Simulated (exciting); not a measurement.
Consider LaF3, space group Fm-3m.

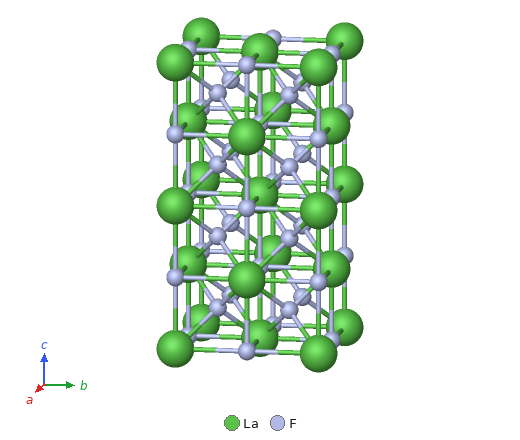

The structure (lanthanum green, fluorine light blue). 1×1×2 conventional cells are drawn. Some periodic images of atoms are drawn too.

```xyz
4
Lattice="0.0000 2.9316 2.9316 2.9316 0.0000 2.9316 2.9316 2.9316 0.0000" Properties=species:S:1:pos:R:3 pbc="T T T"
La    0.0000    0.0000    0.0000
F     4.3975    4.3975    4.3975
F     1.4658    1.4658    1.4658
F     2.9316    2.9316    2.9316
```

Absorber: atom 4, with 8 F at 2.54 Å and 6 La at 2.93 Å (cube and octahedron, as in bcc, site symmetry m-3m). Method: exciting, all-electron LAPW+lo, LDA, exchange and screened direct term (singlet BSE), 4×4×4 shifted k points, 32 conduction bands, |G+q| up to 3 bohr⁻¹, full RPA screening with nempty = 54, Lorentzian half width 0.45 eV.

Q: Predict the F K near-edge structure at this level.

Bound core exciton? Yes on this mesh: the first bright state (over 5 % of the brightest) lies at -1.15 eV from the Kohn–Sham onset; weaker or dark states reach down to -1.24 eV. Maxima (height): -1.1 eV (0.40), 0.9 eV (1.26), 7.5 eV (0.36), 9.5 eV (0.55), 11.0 eV (0.65) and 16.5 eV (0.34).

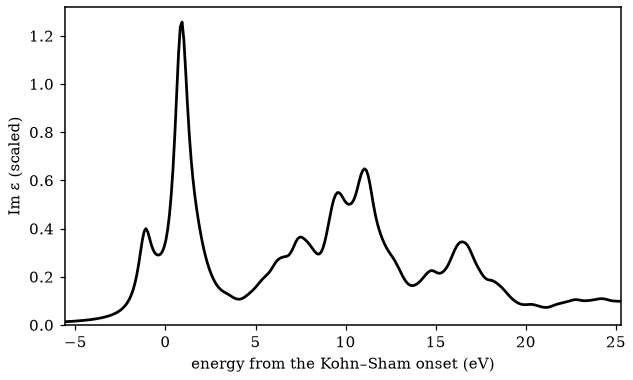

Energy from the Kohn–Sham onset, core level to the lowest empty state found on the meshes used; Im ε in relative units.

Binding energies aren't converged on 64 k points, and fine structure above the first lines is partly noise of the mesh. The kernel cutoff is low for a compact core orbital, so the effect of exchange is a lower bound. The zero comes from the unshifted 4×4×4 ground-state mesh; it is exact only where the band minimum lies on that mesh. The Kohn–Sham onset, 651 eV, is no photon energy: the scale needs a rigid shift. Bands and screening come from semilocal DFT, whose small gap overscreens. Vibrations and energy-dependent lifetimes are left out. The structure is a Materials Project entry, computed there, and may be a hypothetical form.

Wall times in the study that this comes from, which may hold more runs than are used here (exciting, LDA, LAPW, LaF3, 4 atoms, k-mesh 4×4×4), all on 2 MPI ranks of Intel Xeon at 2.50GHz (Skylake/Cascade Lake), shared host:

| run | empty bands | runs | wall time |
| --- | --- | --- | --- |
| SCF | – | 2 | 52 to 57 s each |
| core-level BSE | 32 | 1 | 48 min |

Each time is that of one step. Some steps read the files of earlier runs, which need not all be listed here.

[Banner, clock and machine lines of the logs are left out without a mark of their own.]

[Logs are printed without paths, hosts, clocks, repeated set-up lines and the standing remarks that a program may print on its own settings, such as how far it seeks lower states.]

[Hosts, paths, dates, database ids (printed as entryN), source tags and the programs' standing remarks are cut or masked in the printed files.]
